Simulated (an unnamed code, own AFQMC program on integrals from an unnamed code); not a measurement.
# CH₂Si (singlet): quantum Monte Carlo beside coupled cluster at scale of all distances = 1.134, cc-pVDZ, part 2 of 2

unnamed code, Gaussian basis, and an in-house AFQMC program on its integrals; all values are calculated; cc-pVDZ, frozen cores. The steps go on from the part before.

## (13) Phaseless AFQMC, single-determinant trial on RHF (settings varied)

It reads the integrals that the CCSD(T) run on this determinant wrote.

Command:

```
$ afqmc ham --method phaseless --trial hf --walkers 10 --populations 1 --least-time 40 --time-step 0.0025 --steps-per-block 10 --equilibration-blocks 400 --max-blocks 1600 --target-error 0.00076 --factor-cut 1e-06 --seed 4646 --release-times 0.2,0.4 --release-step 0.02 --release-every 40 --taylor-order 6
```

What it wrote:

```text
orbitals 36  electrons 5 5  factors 298 of 404
reference energy -327.69648080 Eh
CCSD correlation -0.25574124 Eh in 13 cycles, weight of the determinant in the CISD state 0.8093
energy of the start -327.696481 Eh
 block  time / (1/Eh)  mean weight  energy / Eh
     1     0.025  0.9953  -327.709699
     2     0.050  0.9985  -327.720375
     3     0.075  1.0042  -327.730784
     4     0.100  1.0008  -327.746124
     5     0.125  0.9993  -327.753297
     6     0.150  0.9983  -327.766907
     7     0.175  1.0006  -327.767886
     8     0.200  1.0026  -327.778770
     9     0.225  1.0009  -327.775651
    10     0.250  1.0008  -327.780360
    51     1.275  1.0006  -327.902179
   101     2.525  0.9983  -327.926425
   151     3.775  0.9992  -328.074092
   201     5.025  0.9996  -328.005562
   251     6.275  1.0020  -327.935913
   301     7.525  0.9987  -327.886114
   351     8.775  0.9988  -327.881773
   401    10.025  0.9989  -327.893715
   451    11.275  0.9999  -327.882935
   501    12.525  0.9998  -327.933107
   551    13.775  0.9983  -327.889156
   601    15.025  1.0008  -327.948341
   651    16.275  1.0008  -327.957275
   701    17.525  0.9948  -327.926257
   751    18.775  0.9988  -327.928021
   801    20.025  1.0010  -328.006378
   851    21.275  1.0011  -328.100075
   901    22.525  1.0004  -327.929241
   951    23.775  0.9992  -327.935184
  1001    25.025  1.0002  -327.895540
  1051    26.275  1.0011  -327.922922
  1101    27.525  1.0011  -327.985325
  1151    28.775  1.0012  -327.960533
  1201    30.025  1.0001  -327.994694
  1251    31.275  0.9995  -327.960544
  1301    32.525  1.0024  -327.953687
  1351    33.775  1.0029  -327.902379
  1401    35.025  0.9973  -327.916750
  1451    36.275  1.0010  -328.108534
  1501    37.525  1.0047  -328.253925
  1551    38.775  1.0004  -327.908144
  1601    40.025  1.0012  -327.984706
  1651    41.275  1.0014  -328.021710
  1701    42.525  1.0013  -327.946215
  1751    43.775  1.0014  -327.866011
  1801    45.025  1.0009  -327.915739
  1851    46.275  1.0018  -327.846727
  1901    47.525  0.9971  -327.896067
  1951    48.775  0.9960  -327.908512
blocks merged  error / Eh  count
     1  0.002231  1600
     2  0.003106  800
     4  0.004276  400
     8  0.005631  200
    16  0.007269  100
    32  0.009186  50
    64  0.010487  25
   128  0.011687  12
released: time / (1/Eh)  energy / Eh  error  mean overlap
  0.20  -327.953862  0.010526  0.9969
  0.40  -327.940252  0.010417  1.0448
energy -327.957182 +/- 0.010487 Eh
```

Energy -8924.1696 ± 0.2854 eV. The run doesn't count as converged. Caveats: constraint bias not in the error; error above the target.

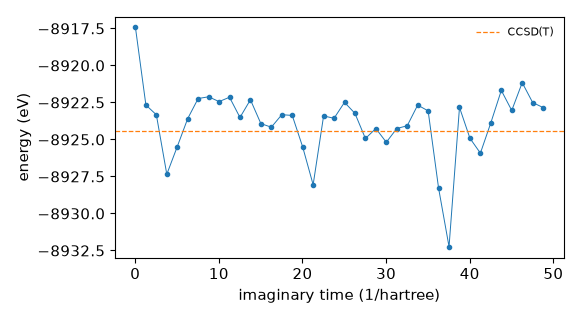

Block energies along the walk.

## (14) UHF

The input, in.yaml:

```yaml
crystal:
  periodic: [false, false, false]
  atoms:
    - {symbol: Si, position_ang: [0.000000, 0.000000, 0.532593]}
    - {symbol: C, position_ang: [0.000000, 0.000000, -1.479745]}
    - {symbol: H, position_ang: [0.000000, 1.441632, 1.396225]}
    - {symbol: H, position_ang: [0.000000, -1.441632, 1.396225]}
basis:
  gaussian: {orbitals: cc-pVDZ}
magnetization: {spin_polarized: true, initial_magnetization: 0}
hamiltonian: {xc: hf}
output: {orbitals: {seedname: orbitals}}
```

Command:

```
$ dft run in.yaml --threads 1 --pin off --events-out ev --progress --plain --max-ram 1382MiB
```

What it wrote, cut to the lines that bear on the results:

```text
Functional definition: HF
  name "HF"
  cite "Fock, Z. Phys. 61, 126 (1930) doi:10.1007/BF01340294"
  parent pbe
[...]
404 factors; integrals over basis functions are off by at most 1.3e-3 eV
[...]
mean field -8917.98084506 eV, -327.7297512314 hartree, gradient 6.1e-6 eV, S^2 1.306970; 16 other end points of the search recorded, 0 dependent functions left out
reference -8917.98084506 eV, -327.7297512314 hartree; 11, 11 occupied and 31, 31 virtual orbitals, 404 factors
Total energy: -8917.98084506 eV, -327.7297512314 hartree
```

It took 1.7 s on 1 thread of Arm Neoverse V2, shared host.

From the report: ⟨S²⟩ of the determinant 1.307 (pure singlet: 0.00). The determinant is far from a pure spin state, so its energy mixes those of several spin states (harmless only where they are near-degenerate, as at dissociation).

## (15) CCSD(T) on UHF

Changes to in.yaml since step 14:

```diff
@@ -10,3 +10,2 @@
 magnetization: {spin_polarized: true, initial_magnetization: 0}
-hamiltonian: {xc: hf}
-output: {orbitals: {seedname: orbitals}}
+correlation: {method: ccsd_t, electrons: outside_noble_gas, hamiltonian_folder: ham}
```

The command is unchanged.

What it wrote, cut to the lines that bear on the results:

```text
Functional definition: HF
  name "HF"
  cite "Fock, Z. Phys. 61, 126 (1930) doi:10.1007/BF01340294"
  parent pbe
[...]
404 factors; integrals over basis functions are off by at most 1.3e-3 eV
[...]
mean field -8917.98084506 eV, -327.7297512314 hartree, gradient 2.9e-8 eV, S^2 1.306969; 29 other end points of the search recorded, 0 dependent functions left out
determinant -8917.98084506 eV, -327.7297512314 hartree, with singles and doubles -8923.81487344 eV, -327.9441478200 hartree
determinant -8917.95506902 eV, -327.7288039795 hartree, with singles and doubles -8923.69766443 eV, -327.9398404682 hartree
determinant -8917.91034598 eV, -327.7271604380 hartree, with singles and doubles -8923.75498949 eV, -327.9419471252 hartree
determinant -8917.44330500 eV, -327.7099969986 hartree, with singles and doubles -8923.91520568 eV, -327.9478349619 hartree
[...]
determinant -8917.44330500 eV, -327.7099969986 hartree, with singles and doubles -8924.02099281 eV, -327.9517225671 hartree
determinant -8917.77155123 eV, -327.7220598252 hartree, with singles and doubles -8923.91165790 eV, -327.9477045834 hartree
determinant -8917.07551043 eV, -327.6964807973 hartree, with singles and doubles -8924.03476784 eV, -327.9522287900 hartree
determinant -8915.21425889 eV, -327.6280810649 hartree, with singles and doubles -8921.55927117 eV, -327.8612559653 hartree
6 core orbitals not correlated: weight in the atoms' cores, before any rotation towards them, 1.000 or more for the frozen orbitals, at most 0.000 for the correlated occupied ones
reference -8917.98084506 eV, -327.7297512314 hartree; 5, 5 occupied and 31, 31 virtual orbitals, 404 factors
second order -4.26374396 eV of doubles, -0.00000000 eV of singles
cycle   1  -5.98228019 eV  change   -4.0e-7 eV  update   2.7e-6
perturbative correction -0.33478372 eV, -0.0123030747 hartree
Total energy: -8924.29790896 eV, -327.9618990479 hartree
```

It took 11 s on 1 thread of Arm Neoverse V2, shared host.

From the report: ⟨S²⟩ of the determinant 1.307 (pure singlet: 0.00); correlation -6.3171 eV; T1 0.126; largest double amplitude 0.23. The determinant is far from a pure spin state, so its energy mixes those of several spin states (harmless only where they are near-degenerate, as at dissociation).

This run also writes the integrals to the folder ham.

## (16) CCSDT(Q) on UHF

Changes to in.yaml since step 15:

```diff
@@ -10,2 +10,2 @@
 magnetization: {spin_polarized: true, initial_magnetization: 0}
-correlation: {method: ccsd_t, electrons: outside_noble_gas, hamiltonian_folder: ham}
+correlation: {method: ccsdt_q, electrons: outside_noble_gas}
```

Launched as before.

What it wrote, cut to the lines that bear on the results:

```text
Functional definition: HF
  name "HF"
  cite "Fock, Z. Phys. 61, 126 (1930) doi:10.1007/BF01340294"
  parent pbe
[...]
790 factors; integrals over basis functions are off by at most 2.2e-7 eV
[...]
mean field -8917.98087243 eV, -327.7297522371 hartree, gradient 1.8e-6 eV, S^2 1.306972; 29 other end points of the search recorded, 0 dependent functions left out
determinant -8917.98087243 eV, -327.7297522371 hartree, with singles and doubles -8923.81490237 eV, -327.9441488830 hartree
determinant -8917.95509801 eV, -327.7288050450 hartree, with singles and doubles -8923.69770069 eV, -327.9398418007 hartree
determinant -8917.91037448 eV, -327.7271614854 hartree, with singles and doubles -8923.75502607 eV, -327.9419484697 hartree
determinant -8917.44333335 eV, -327.7099980406 hartree, with singles and doubles -8923.91524167 eV, -327.9478362843 hartree
[...]
determinant -8917.77157629 eV, -327.7220607459 hartree, with singles and doubles -8923.91168947 eV, -327.9477057435 hartree
determinant -8917.07553029 eV, -327.6964815272 hartree, with singles and doubles -8924.03480164 eV, -327.9522300322 hartree
determinant -8915.21427695 eV, -327.6280817286 hartree, with singles and doubles -8921.55931656 eV, -327.8612576335 hartree
6 core orbitals not correlated: weight in the atoms' cores, before any rotation towards them, 1.000 or more for the frozen orbitals, at most 0.000 for the correlated occupied ones
reference -8917.98087243 eV, -327.7297522371 hartree; 5, 5 occupied and 31, 31 virtual orbitals, 790 factors
second order -4.26378117 eV of doubles, -0.00000000 eV of singles
cycle   1  -5.05169524 eV  change   -7.9e-1 eV  update   1.0e-1
[...]
cycle  43  -6.46662158 eV  change   -2.9e-7 eV  update   3.5e-7
perturbative correction -0.05558804 eV, -0.0020428226 hartree
Total energy: -8924.50308205 eV, -327.9694390198 hartree
```

Run time: 34 s. Hardware: 1 thread of Arm Neoverse V2, shared host; peak memory 0.29 GiB.

From the report: ⟨S²⟩ of the determinant 1.307 (pure singlet: 0.00); correlation -6.5222 eV; T1 0.162; largest double amplitude 0.35. The determinant is far from a pure spin state, so its energy mixes those of several spin states (harmless only where they are near-degenerate, as at dissociation).

## (17) Phaseless AFQMC, CISD trial on UHF

It reads the integrals that the CCSD(T) run on this determinant wrote.

Command:

```
$ afqmc ham --method phaseless --trial cisd --walkers 70 --populations 1 --least-time 40 --time-step 0.005 --steps-per-block 50 --equilibration-blocks 28 --max-blocks 300 --target-error 0.00038 --factor-cut 1e-05 --start spin_pure --seed 3853 --release-times 0.24,0.51,0.99,1.62,2.4 --release-step 0.03 --release-every 4 --taylor-order 6
```

What it wrote:

```text
orbitals 36  electrons 5 5  factors 261 of 404
reference energy -327.72975123 Eh
CCSD correlation -0.21984365 Eh in 22 cycles, weight of the determinant in the CISD state 0.5960
energy of the start -327.872465 Eh
 block  time / (1/Eh)  mean weight  energy / Eh
     1     0.250  0.9988  -327.899378
     2     0.500  1.0013  -327.921915
     3     0.750  0.9989  -327.931672
     4     1.000  0.9993  -327.940732
     5     1.250  0.9987  -327.950174
     6     1.500  0.9982  -327.958330
     7     1.750  1.0003  -327.954055
     8     2.000  1.0002  -327.959971
     9     2.250  1.0013  -327.972921
    10     2.500  0.9994  -327.959961
    17     4.250  1.0009  -327.968604
    25     6.250  0.9992  -327.973998
    33     8.250  0.9990  -327.966403
    41    10.250  0.9977  -327.978045
    49    12.250  0.9988  -327.973099
    57    14.250  0.9986  -327.959996
    65    16.250  0.9991  -327.962324
    73    18.250  0.9990  -327.966602
    81    20.250  0.9992  -327.961580
    89    22.250  1.0006  -327.965968
    97    24.250  1.0016  -327.965861
   105    26.250  0.9982  -327.970414
   113    28.250  1.0012  -327.977233
   121    30.250  1.0003  -327.957511
   129    32.250  0.9969  -327.955885
   137    34.250  1.0003  -327.957951
   145    36.250  0.9958  -327.993543
   153    38.250  1.0001  -327.974221
   161    40.250  0.9981  -327.961277
   169    42.250  0.9987  -328.004336
   177    44.250  0.9998  -327.971195
   185    46.250  1.0013  -327.953845
   193    48.250  1.0016  -327.966229
   201    50.250  1.0007  -327.971166
   209    52.250  1.0018  -327.961149
   217    54.250  0.9986  -327.953744
   225    56.250  0.9994  -327.958394
   233    58.250  1.0015  -327.975085
   241    60.250  0.9972  -327.958069
   249    62.250  0.9985  -327.977102
   257    64.250  1.0030  -327.973369
   265    66.250  1.0006  -327.984150
   273    68.250  0.9982  -327.979868
   281    70.250  0.9998  -327.983446
   289    72.250  1.0011  -327.961034
   297    74.250  1.0018  -327.960598
   305    76.250  1.0003  -327.967032
   313    78.250  1.0017  -327.958664
   321    80.250  1.0020  -327.971903
blocks merged  error / Eh  count
     1  0.000583  300
     2  0.000737  150
     4  0.000920  75
     8  0.001158  37
    16  0.001389  18
    32  0.001601  9
released: time / (1/Eh)  energy / Eh  error  mean overlap
  0.24  -327.969049  0.001310  1.0030
  0.51  -327.968353  0.001291  1.0086
  0.99  -327.969596  0.001793  1.0070
  1.62  -327.969326  0.002106  1.0001
  2.40  -327.970688  0.002814  0.9654
energy -327.967546 +/- 0.001389 Eh
```

Energy -8924.4516 ± 0.0378 eV. The run doesn't count as converged. Caveats: constraint bias not in the error; error above the target.

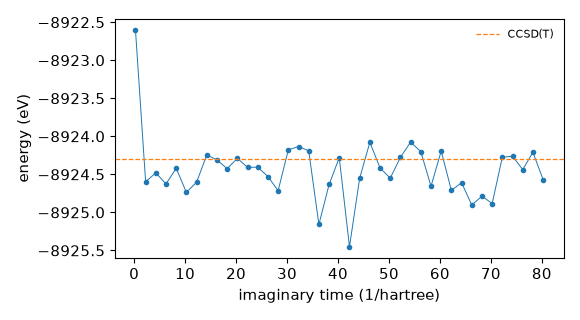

Block energies along the walk.

## (18) Phaseless AFQMC, single-determinant trial on UHF

It reads the integrals that the CCSD(T) run on this determinant wrote.

Command:

```
$ afqmc ham --method phaseless --trial hf --walkers 140 --populations 1 --least-time 40 --time-step 0.005 --steps-per-block 20 --equilibration-blocks 112 --max-blocks 600 --target-error 0.00114 --factor-cut 1e-05 --start spin_pure --seed 4082 --taylor-order 6
```

What it wrote:

```text
orbitals 36  electrons 5 5  factors 261 of 404
reference energy -327.72975123 Eh
CCSD correlation -0.21984365 Eh in 22 cycles, weight of the determinant in the CISD state 0.5960
energy of the start -327.745821 Eh
 block  time / (1/Eh)  mean weight  energy / Eh
     1     0.100  0.9996  -327.781588
     2     0.200  1.0021  -327.816453
     3     0.300  1.0009  -327.837206
     4     0.400  1.0001  -327.852042
     5     0.500  1.0010  -327.873662
     6     0.600  0.9997  -327.893979
     7     0.700  1.0014  -327.906988
     8     0.800  1.0013  -327.912067
     9     0.900  1.0027  -327.917660
    10     1.000  1.0010  -327.921246
    18     1.800  1.0010  -327.939640
    35     3.500  1.0010  -327.965682
    52     5.200  0.9996  -327.982723
    69     6.900  0.9986  -327.950384
    86     8.600  1.0022  -327.980014
   103    10.300  1.0003  -327.965421
   120    12.000  1.0007  -327.980432
   137    13.700  1.0004  -327.968294
   154    15.400  0.9998  -327.936776
   171    17.100  1.0016  -327.985398
   188    18.800  1.0002  -327.981070
   205    20.500  1.0011  -327.951720
   222    22.200  1.0016  -327.983858
   239    23.900  1.0010  -327.974804
   256    25.600  1.0015  -327.964874
   273    27.300  1.0001  -327.992339
   290    29.000  1.0007  -327.985689
   307    30.700  0.9999  -327.958635
   324    32.400  1.0003  -327.958251
   341    34.100  1.0010  -327.976055
   358    35.800  0.9995  -327.947651
   375    37.500  1.0004  -327.956791
   392    39.200  0.9999  -327.973141
   409    40.900  1.0008  -327.944510
   426    42.600  0.9999  -327.976522
   443    44.300  1.0016  -327.965997
   460    46.000  1.0007  -327.961934
   477    47.700  0.9999  -327.940233
   494    49.400  0.9995  -327.955559
   511    51.100  1.0004  -327.944805
   528    52.800  1.0007  -327.961344
   545    54.500  1.0014  -327.974610
   562    56.200  1.0007  -327.972901
   579    57.900  1.0003  -327.963806
   596    59.600  0.9993  -327.976514
   613    61.300  0.9985  -327.961985
   630    63.000  1.0012  -327.959027
   647    64.700  0.9986  -327.986782
   664    66.400  0.9998  -327.942751
   681    68.100  1.0006  -327.949333
   698    69.800  1.0026  -327.972596
blocks merged  error / Eh  count
     1  0.000582  600
     2  0.000782  300
     4  0.001024  150
     8  0.001306  75
    16  0.001487  37
    32  0.001840  18
    64  0.002076  9
energy -327.961868 +/- 0.001840 Eh
```

Energy -8924.2971 ± 0.0501 eV. Caveats: constraint bias not in the error; error above the target.

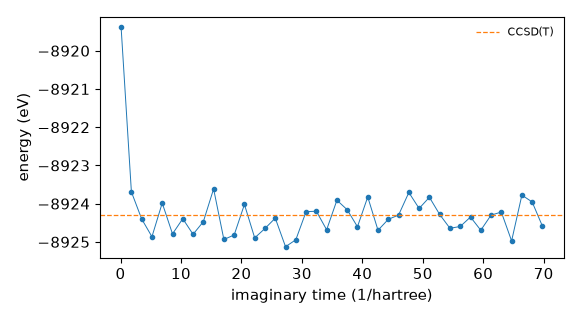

Block energies along the walk.

## (19) Free-projection AFQMC, single-determinant trial on UHF (settings varied)

It reads the integrals that the CCSD(T) run on this determinant wrote.

Command:

```
$ afqmc ham --method free --trial hf --walkers 100 --time-step 0.02 --max-blocks 120 --target-error 0.00076 --factor-cut 0.001 --seed 4475 --times 0.0,0.4,0.8,1.6,2.4 --taylor-order 6
```

What it wrote:

```text
orbitals 36  electrons 5 5  factors 176 of 404
reference energy -327.72975123 Eh
CCSD correlation -0.21980677 Eh in 22 cycles, weight of the determinant in the CISD state 0.5962
Error: the cluster equations did not converge
```

No energy. The run doesn't count as converged.

## (20) AFQMC on the ladder

On the RHF determinant, counted from CCSDT(Q) (a yardstick, not exact):

```
                                                   level  energy (eV)  from CCSDT(Q) (kJ/mol)  statistical error (kJ/mol)
                                                      HF   -8917.0755                  +715.8                                     
                                                     MP2   -8922.8729                  +156.4                                     
                                                    CCSD   -8924.0346                   +44.3                                     
                                                 CCSD(T)   -8924.4084                    +8.3                                     
                                                CCSDT(Q)   -8924.4940                     0.0                                     
     Phaseless AFQMC, CISD trial, step 0.005, 70 walkers   -8924.3958                    +9.5                         2.3
Free-projection AFQMC, CISD trial, step 0.03, 70 walkers   -8924.5216                    -2.7                         2.5
```

On the UHF determinant, counted from CCSDT(Q) (a yardstick, not exact):

```
                                                             level  energy (eV)  from CCSDT(Q) (kJ/mol)  statistical error (kJ/mol)
                                                                HF   -8917.9808                  +629.3                                     
                                                               MP2   -8922.2446                  +217.9                                     
                                                              CCSD   -8923.9631                   +52.1                                     
                                                           CCSD(T)   -8924.2979                   +19.8                                     
                                                          CCSDT(Q)   -8924.5031                     0.0                                     
Phaseless AFQMC, single-determinant trial, step 0.005, 140 walkers   -8924.2971                   +19.9                         4.8
```

The functionals' totals stand on their own zeros and serve differences with other points: PBE -8934.607 eV; r2SCAN -8938.600 eV; PBE0 -8935.159 eV; B3LYP -8940.611 eV; wB97M-V -8938.594 eV; B2PLYP -8935.102 eV.

## (21) Outcome

What follows sums up all 2 parts.

```
                                                      quantity               value
                                  CCSD(T) on RHF from CCSDT(Q)         +8.3 kJ/mol
              Phaseless AFQMC, CISD trial on RHF from CCSDT(Q)   +9.5 ± 2.3 kJ/mol
        Free-projection AFQMC, CISD trial on RHF from CCSDT(Q)   -2.7 ± 2.5 kJ/mol
                                  CCSD(T) on UHF from CCSDT(Q)        +19.8 kJ/mol
Phaseless AFQMC, single-determinant trial on UHF from CCSDT(Q)  +19.9 ± 4.8 kJ/mol
```

On RHF the phaseless walk with the CISD trial lies +9.5 kJ/mol from CCSDT(Q), 4 times its error bar. Free projection has no constraint; at the last time it gives -2.7 ± 2.5 kJ/mol. Error bars are statistical and leave out the constraint, the time step and what remains of the start.
